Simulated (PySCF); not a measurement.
**revPBE/cc-pVDZ run of C4N2 (2-butynedinitrile)**

What is the energy change on altering one bond length of C4N2 (2-butynedinitrile) at revPBE/cc-pVDZ? The job is set up through a Python script.

The results are computed with PySCF 2.14.0.

1 further run of the same task is left out (set aside as unsound or not needed).

## Step 1: The molecule

The species is C4N2 (6 atoms), meant as a singlet with charge 0. SMILES: `N#CC#CC#N`. The shape is that of a GFN2-xTB optimisation.

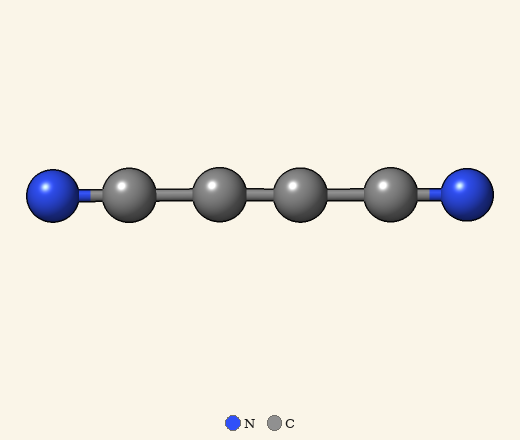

Viewed from a chosen angle; nitrogen blue, carbon grey.

## Step 2: The energy at revPBE/cc-pVDZ

File run.py:

```python
# 2-butynedinitrile
from pyscf import gto, dft

mol = gto.Mole()
mol.atom = '''
N      0.017410    -3.015110     0.784650
C      0.011690    -1.902480     0.497960
C      0.004600    -0.587980     0.153080
C     -0.008180     0.589410    -0.147320
C     -0.011200     1.903060    -0.495720
N     -0.014320     3.013100    -0.792650
'''
mol.max_memory = 1860
mol.verbose = 4
mol.basis = 'cc-pvdz'
mol.spin = 0
mol.build()

calc0 = dft.RKS(mol)
calc0.xc = 'revpbe'
calc0.conv_tol = 1e-10
calc0.grids.level = 5
calc0.kernel()
if not calc0.converged:
    calc0 = calc0.newton().run(calc0.mo_coeff, calc0.mo_occ)

e_tot = calc0.e_tot
print('E(%s) = %.9f' % ('REVPBE', e_tot))
```

The run is started by

```bash
$ OMP_NUM_THREADS=1 python run.py
```

Log:

```text
PySCF version 2.14.0

[INPUT] num. atoms = 6
[INPUT] num. electrons = 38
[INPUT] charge = 0
[INPUT] spin (= nelec alpha-beta = 2S) = 0
[INPUT] symmetry False subgroup None
[INPUT] Mole.unit = angstrom
[INPUT] Symbol           X                Y                Z      unit          X                Y                Z       unit  Magmom
[INPUT]  1 N      0.017410000000  -3.015110000000   0.784650000000 AA    0.032900131829  -5.697732135437   1.482773603640 Bohr   0.0
[INPUT]  2 C      0.011690000000  -1.902480000000   0.497960000000 AA    0.022090898396  -3.595166157463   0.941008020988 Bohr   0.0
[INPUT]  3 C      0.004600000000  -0.587980000000   0.153080000000 AA    0.008692740173  -1.111121166722   0.289279275148 Bohr   0.0
[INPUT]  4 C     -0.008180000000   0.589410000000  -0.147320000000 AA   -0.015457959699   1.113823475080  -0.278394452671 Bohr   0.0
[INPUT]  5 C     -0.011200000000   1.903060000000  -0.495720000000 AA   -0.021164932595   3.596262198615  -0.936775034469 Bohr   0.0
[INPUT]  6 N     -0.014320000000   3.013100000000  -0.792650000000 AA   -0.027060878104   5.693933785927  -1.497891412636 Bohr   0.0

nuclear repulsion = 144.612098041589
number of shells = 30
number of NR pGTOs = 156
number of NR cGTOs = 84
basis = cc-pvdz
ecp = {}

******** <class 'pyscf.dft.rks.RKS'> ********
method = RKS
initial guess = minao
damping factor = 0
level_shift factor = 0
DIIS = <class 'pyscf.scf.diis.CDIIS'>
diis_start_cycle = 1
diis_space = 8
diis_damp = 0
SCF conv_tol = 1e-10
SCF conv_tol_grad = None
SCF max_cycles = 50
direct_scf = True
direct_scf_tol = 1e-13
XC library pyscf.dft.libxc version 7.0.0
    S. Lehtola, C. Steigemann, M. J.T. Oliveira, and M. A.L. Marques.,  SoftwareX 7, 1–5 (2018)
XC functionals = revpbe
    Y. Zhang and W. Yang.,  Phys. Rev. Lett. 80, 890 (1998)
    J. P. Perdew, K. Burke, and M. Ernzerhof.,  Phys. Rev. Lett. 77, 3865 (1996)
    J. P. Perdew, K. Burke, and M. Ernzerhof.,  Phys. Rev. Lett. 78, 1396 (1997)
radial grids:
    Treutler-Ahlrichs [JCP 102, 346 (1995); DOI:10.1063/1.469408] (M4) radial grids

becke partition: Becke, JCP 88, 2547 (1988); DOI:10.1063/1.454033
pruning grids: <function nwchem_prune>
grids dens level: 5
symmetrized grids: False
atomic radii adjust function: <function treutler_atomic_radii_adjust>
small_rho_cutoff = 0
Set gradient conv threshold to 1e-05
Initial guess from minao.
tot grids = 256144
init E= -262.744123142058
  HOMO = -0.319652566162399  LUMO = -0.149228596051288  gap/eV = 4.63747
cycle= 1 E= -261.722803633319  delta_E= 1.02  |g|= 0.465  |ddm|= 4.41
  HOMO = -0.266347204546152  LUMO = -0.119895650793018  gap/eV = 3.98515
cycle= 2 E= -261.228558671988  delta_E= 0.494  |g|= 1.47  |ddm|= 2.75
  HOMO = -0.277207782595703  LUMO = -0.124356806042916  gap/eV = 4.15929
cycle= 3 E= -261.770389219276  delta_E= -0.542  |g|= 0.163  |ddm|=    2
  HOMO = -0.297107349457508  LUMO = -0.140070104095226  gap/eV = 4.27320
cycle= 4 E= -261.777411389272  delta_E= -0.00702  |g|= 0.0505  |ddm|= 0.222
  HOMO = -0.296142368969313  LUMO = -0.139184657604131  gap/eV = 4.27104
cycle= 5 E= -261.778116782603  delta_E= -0.000705  |g|= 0.0115  |ddm|= 0.0636
  HOMO = -0.295036775957213  LUMO = -0.13812321465231  gap/eV = 4.26984
cycle= 6 E= -261.778150161676  delta_E= -3.34e-05  |g|= 0.00165  |ddm|= 0.0303
  HOMO = -0.295129716898558  LUMO = -0.138239883144772  gap/eV = 4.26919
cycle= 7 E= -261.778150822762  delta_E= -6.61e-07  |g|= 0.00061  |ddm|= 0.00493
  HOMO = -0.295130218191312  LUMO = -0.138240010137586  gap/eV = 4.26920
cycle= 8 E= -261.778150903102  delta_E= -8.03e-08  |g|= 0.000183  |ddm|= 0.000726
  HOMO = -0.295129421216041  LUMO = -0.138237997550554  gap/eV = 4.26923
cycle= 9 E= -261.778150906316  delta_E= -3.21e-09  |g|= 0.000136  |ddm|= 0.000293
  HOMO = -0.295129611478141  LUMO = -0.138238128591139  gap/eV = 4.26923
cycle= 10 E= -261.77815091187  delta_E= -5.55e-09  |g|= 1.72e-05  |ddm|= 0.000125
  HOMO = -0.295130306624639  LUMO = -0.138239199636386  gap/eV = 4.26922
cycle= 11 E= -261.778150911955  delta_E= -8.5e-11  |g|= 2.57e-06  |ddm|= 4.18e-05
  HOMO = -0.295130140193632  LUMO = -0.138238924366137  gap/eV = 4.26923
Extra cycle  E= -261.778150911935  delta_E= 2.01e-11  |g|= 9.43e-06  |ddm|= 1.24e-05
converged SCF energy = -261.778150911935
E(REVPBE) = -261.778150912
```

Wall time 21 s (1 thread of Intel Xeon at 2.70GHz, shared host); peak memory 0.42 GiB.

## Step 3: The distorted shape

File calc.py:

```python
from pyscf import gto, dft

molecule = gto.M(
    atom='''
N        0.017878      -3.181585       0.829181
C        0.012158      -2.068955       0.542491
C        0.005068      -0.754455       0.197611
C       -0.007712       0.422935      -0.102789
C       -0.010732       1.736585      -0.451189
N       -0.014320       3.013100      -0.792650
''',
    verbose=3,
    max_memory=1860,
    basis='cc-pvdz',
)

myscf = dft.RKS(molecule, xc='revpbe')
myscf.grids.level = 5
myscf.conv_tol = 1e-10
myscf.kernel()
if not myscf.converged:
    myscf = myscf.newton().run(myscf.mo_coeff, myscf.mo_occ)

e_final = myscf.e_tot
print(f'total energy: {e_final:.8f} hartree')
```

The run is started by

```bash
$ OMP_NUM_THREADS=1 python calc.py
```

Log:

```text
converged SCF energy = -261.754604336424
total energy: -261.75460434 hartree
```

It took 32 s on 1 thread of Intel Xeon at 2.70GHz, shared host; peak memory 0.42 GiB.

## Step 4: Results

At revPBE/cc-pVDZ:

```
                                                         quantity          value
                                        first shape: total energy  -261.77815 Eh
                                       first shape: dipole moment         0.01 D
                                         first shape: HOMO energy       -8.03 eV
                                         first shape: LUMO energy       -3.76 eV
                                       first shape: HOMO–LUMO gap        4.27 eV
                                    distorted shape: total energy  -261.75460 Eh
                                   distorted shape: dipole moment         0.09 D
                                     distorted shape: HOMO energy       -7.78 eV
                                     distorted shape: LUMO energy       -4.19 eV
                                   distorted shape: HOMO–LUMO gap        3.59 eV
energy change with the C5–N6 bond stretched from 1.149 to 1.321 Å       0.641 eV
```

In words: With the C5–N6 bond stretched from 1.149 to 1.321 Å the energy rises by 0.64 eV (61.8 kJ/mol). The first shape isn't relaxed at this level, so the change isn't measured from a minimum.
